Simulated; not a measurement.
# BP (F-43m): V_P, q = −1, part 2 of 2

One charge state (−1) of a vacancy in BP (F-43m), run in a cell of 54 host atoms with 1 P taken out.

Plane-wave PAW DFT, r2SCAN; relaxation and single points of a defect supercell at fixed charge in a uniform background.

So far: The structure; Geometry, r2SCAN.

## 3. Single point

Level of this step: plane-wave PAW DFT, r2SCAN; single point of a charged defect supercell on the structure relaxed with r2SCAN.

This run also reports how far each state near the gap is spread.

qm1.point/input.yaml reads:

```yaml
crystal:
  checkpoint: "../qm1.relax.run"
  host: checkpoint
total_charge: -1
basis:
  ecutwfc: 500
  xc_grid: 2
hamiltonian:
  xc: r2scan
kpoints:
  mp_grid: { grid: [2, 2, 2], shift: [0.5, 0.5, 0.5] }
scf:
  occupations: { method: fixed }
  max_iter: 60
output:
  forces: true
  eigenvalues: true
  charged_corrections:
    epsilon: 9.31
    static_epsilon: 9.42
    defect_position: [0.25, 0.583333, 0.583333]
  eigenstates: { localisation: true }
  populations: true
  band_densities: [{ bands: [v1, v1] }, { bands: [c1, c1] }]
  write_density: true
  write_potential: true
  volumetric_format: npy
checkpoint:
  read: "../qm1.relax.run"
  write: "../qm1.point.run"
  compress: false
  write_wavefunctions: false
  write_every: 100000
```

Run with:

```bash
dft run input.yaml --threads 4 --pin off --max-ram 7536MiB --backend cpu --events-out ev --progress --plain --runs-dir out
```

Numbers of over 12 decimals in the logs are rounded to 6 here.

What it wrote:

```text
[...]
crystal.checkpoint: the structure is that of <dir>, a `relax` run, at its step 7: its result, under r2scan at a charge of -1 e; 53 atoms read, 0 with a starting moment; crystal.structure_sha256 for this input is
[...]
Crystal: 53 atoms, lattice volume = 630.197 Å³
Basis set: ecut = 500 eV, 16049 PW (Γ), exchange–correlation on 144×144×144 points (8 copies of the dense FFT grid, shifted against one another)
Bands: 159, of which v1, the nominal top of the filled ones, is band 106 counted from 1 (105 counted from 0)
Symmetry: 1 space group operations
[...]
k-points: 4 of 8 (time reversal used)
[...]
Stability of the state it starts from, as read at its close in the unpolarized treatment: not read negative (Ritz values of 1 − χ₀K, real part plus size of imaginary part, from 1.0 to 1.7, by its mixing steps under no symmetry)
[...]
SCF iter   1: F=—  HF=-23975.611575 eV  |F-HF|=—  |Δ(HF+E_count)|=         —  Δρ=9.80e-7  dr2=6.93e-9  dr2_τ=3.33e-10  ethr=1.03e-11  ⟨swp⟩=3.0  Hψ=1486  notcnv=0
[...]
SCF iter   2: F=-23975.611575 eV  HF=-23975.611575 eV  |F-HF|=3.02e-9  |Δ(HF+E_count)|=   4.23e-9  Δρ=6.51e-7  dr2=3.22e-9  dr2_τ=2.78e-11  ethr=3.27e-12  ⟨swp⟩=9.0  Hψ=2943  notcnv=0
SCF 1 converged in 2 iterations: F = -23975.611575 eV  dr2 = 3.22e-9
[...]
SCF converged after 2 iterations
Free energy (F): -23975.611575 eV
[...]
Internal energy: -23975.611575 eV  (E = F + TS)
E sigma→0 (E₀):  -23975.611575 eV
Fermi energy:    10.258570 eV
[...]
--- Forces (eV/Å), atoms counted from 1 ---
  atom   1  B     -0.00004713    -0.00002596     0.00009113
  atom   2  P     -0.00031552     0.00122396     0.00062053
  [... 3 atoms left out ...]
  atom   6  P     -0.00006697    -0.00037415    -0.00037294
  [... 6 atoms left out ...]
  atom  13  P     -0.00083320    -0.00149562     0.00026953
  [... 2 atoms left out ...]
  atom  16  B      0.00472612    -0.00466304    -0.00510432
  [... 4 atoms left out ...]
  atom  21  P      0.00095795    -0.00144713     0.00014212
  [... 3 atoms left out ...]
  atom  25  P      0.00008668    -0.00058734    -0.00143663
  [... 2 atoms left out ...]
  atom  28  B      0.00085988    -0.00156992     0.00173583
  [... 3 atoms left out ...]
  atom  32  B     -0.00116830     0.00041677     0.00047230
  [... 1 atom left out ...]
  atom  34  B     -0.00300668    -0.00236922    -0.00254210
  [... 12 atoms left out ...]
  atom  47  P     -0.00032262    -0.00058103    -0.00066203
  [... 3 atoms left out ...]
  atom  51  P      0.00047359    -0.00077690    -0.00125379
  [... 2 atoms left out ...]
  max |Σ_I F_I| component: 2.45e-3 eV/Å
--- Charged-cell corrections in eV (Makov–Payne, q = -1.000 e, ε = 9.310 of the electrons, 9.420 with the ions) ---
[...]
E_corr1          = +0.260527  (monopole, q²α_M/2εL)
  F Makov-Payne    = n/a  (the rows are of the electrons' constant alone; dft place-levels tells what screens the charge)
[...]
--- Band table (eV) ---
[...]
[... further k-points left out ...]
--- Löwdin populations: 53 sites ---
  site symbol       q [e]
     0      B      3.6979
     1      P      4.2629
  [... 3 atoms left out ...]
     5      P      4.2316
  [... 6 atoms left out ...]
    12      P      4.2316
  [... 2 atoms left out ...]
    15      B      3.6683
  [... 4 atoms left out ...]
    20      P      4.2316
  [... 3 atoms left out ...]
    24      P      4.2317
  [... 2 atoms left out ...]
    27      B      3.6682
  [... 3 atoms left out ...]
    31      B      3.6683
  [... 1 atom left out ...]
    33      B      3.6574
  [... 12 atoms left out ...]
    46      P      4.2318
  [... 3 atoms left out ...]
    50      P      4.2318
  [... 2 atoms left out ...]
  spilling = 0.009193 (of n_electrons = 212.000000)
--- Band densities, each state counted as filled ---
  window                                       electrons  max residual (eV)  cut levels
  bands: [v1, v1]                               2.000000             2.7e-9           0
  bands: [c1, c1]                               2.000000             4.5e-5           1
```

Elapsed: 21 s, on 4 threads of Arm Neoverse V2, shared host; peak memory 2.6 GiB.

States next to the filling edge at the first k-point, on the run's own zero (eigenstates.tsv). The participation number counts the atoms that a state is spread over, of 53; bands count from 0.

```
spin  band  energy (eV)  occupation  participation  largest share on  share
both   100        7.553        2.00           45.7               B52   0.04
both   101        7.637        2.00           46.2                B9   0.03
both   102        7.882        2.00           11.2               B16   0.15
both   103        8.361        2.00           47.5                B9   0.03
both   104        8.361        2.00           47.5                B9   0.03
both   105       10.259        2.00            7.8               B34   0.33
both   106       10.631        0.00           29.0               B28   0.12
both   107       10.632        0.00           29.1               B16   0.13
both   108       10.874        0.00           46.9               B34   0.04
both   109       10.902        0.00           25.3               B28   0.13
both   110       10.903        0.00           25.2               B16   0.15
```

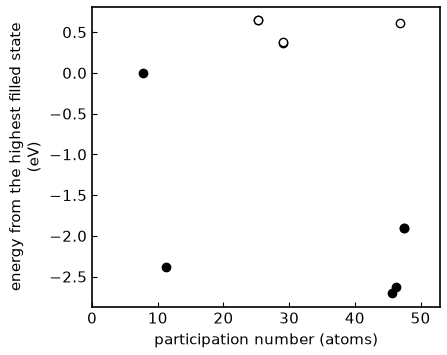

States next to the filling edge at the first k-point: energy against spread. Filled marks are occupied, open marks empty.

Under r2SCAN at the first k-point of a 2×2×2 shifted mesh, the highest filled state is spread over 8 of 53 atoms, and the lowest empty one, 0.37 eV above it, is spread over 29 of 53 atoms.

Löwdin populations of the atoms near the centre, and their excess over far atoms of the same element, which can also hold differences between inequivalent host sites (the log counts sites from 0):

```
atom  distance from the centre (Å)  electrons  excess
 B16                          2.08      3.668  -0.024
 B32                          2.08      3.668  -0.024
 B28                          2.09      3.668  -0.024
 B34                          2.15      3.657  -0.035
 P13                          3.17      4.232  -0.031
 P51                          3.17      4.232  -0.031
 P25                          3.17      4.232  -0.031
 P47                          3.17      4.232  -0.031
```

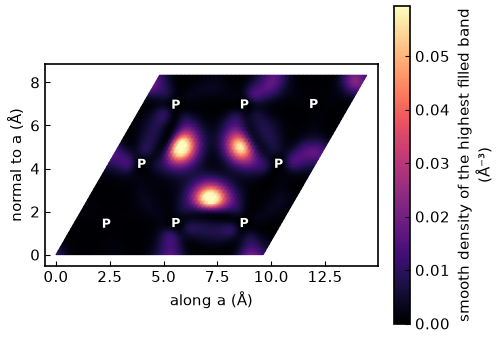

Smooth density of the highest filled band in the ac plane at fractional y = 0.583, through the centre, with atoms of P within 0.45 Å of it.

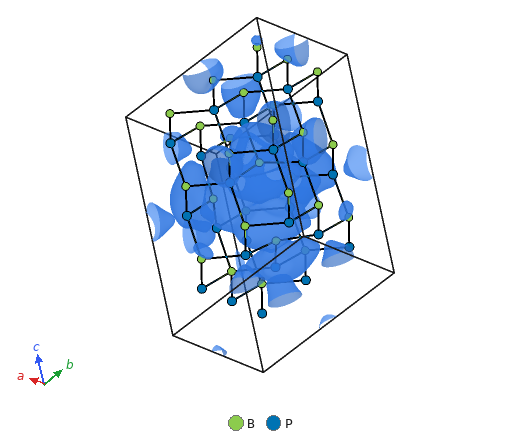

Surface of smooth density of the highest filled band = 0.0056 Å⁻³, which holds about 70 % of the integral of its size.

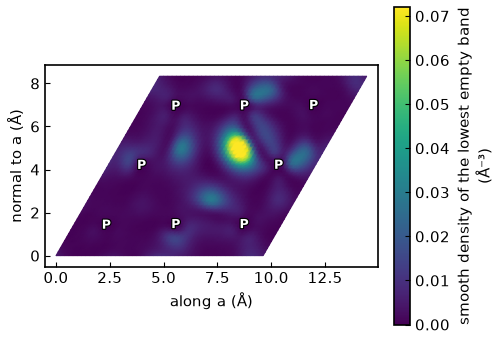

Smooth density of the lowest empty band in the ac plane at fractional y = 0.583, through the centre, with atoms of P within 0.45 Å of it.

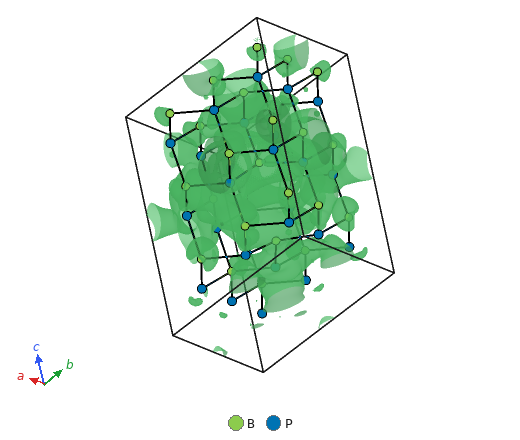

Surface of smooth density of the lowest empty band = 0.0028 Å⁻³, which holds about 70 % of the integral of its size.

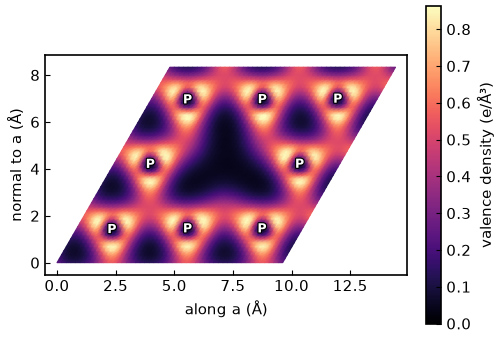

Valence density in the ac plane at fractional y = 0.583, through the centre, with atoms of P within 0.45 Å of it. It is the smooth field of the valence electrons, not physical close to the nuclei.

## 4. Results

```yaml
charge: −1
total_moment: none, the run has no spin polarisation
energy_gained_in_the_first_finished_relaxation_of_this_state_as_set_up: 1.77 eV, from the randomly displaced start
largest_displacement_from_the_ideal_sites: 0.19 Å
atoms_nearest_to_the_centre: B 2.08, B 2.08, B 2.09, B 2.15, P 3.17, P 3.17, P 3.17, P 3.17, P 3.18, P 3.18, P 3.18, P 3.18, P 3.18, P 3.18 Å
highest_filled_state_at_the_first_k_point: spread over 8 of 53 atoms
lowest_empty_state_at_the_first_k_point: 0.37 eV above it, spread over 29 of 53 atoms
```

**Reading.** At charge −1 the cell relaxes by 1.77 eV from its start (a figure that depends in part on that start) in its first finished relaxation; after the last one (r2SCAN) atoms stand up to 0.19 Å from the ideal sites; at the first k-point the highest filled state is spread over 8 of 53 atoms and the lowest empty one lies 0.37 eV above it. place-levels (r2SCAN) holds charge −1 at 0 μB (lowest) and 2 μB (0.06 eV over the lowest), and puts (0/−1) at 1.41 eV above the valence top, with a gap of 1.41 eV. The energy fell by 1.766 eV from the randomly displaced start; against the sites as typed, B34 ends farthest off, by 0.19 Å, once the mean shift is taken out. Against a neutral run at the same places, place-levels reads the difference in charge as narrow (1.35 Å where it is widest against the cell, wide from 1.36 Å); the carrier so read can be that of either run. What this leaves open: r2SCAN makes the gap too small and tends to spread out bound carriers.

[Logs are printed without paths, hosts, clocks, repeated set-up lines and the standing remarks that a program may print on its own settings, such as how far it seeks lower states.]

[Hosts, paths, dates, database ids (printed as entryN), source tags and the programs' standing remarks are cut or masked in the printed files.]

[A defect's name tells the site on which it was built; relaxed atoms can leave that site.]

[For some hosts the program warned that the k-mesh of the response run may be too coarse for force constants and the static dielectric constant; such warnings are not shown here.]
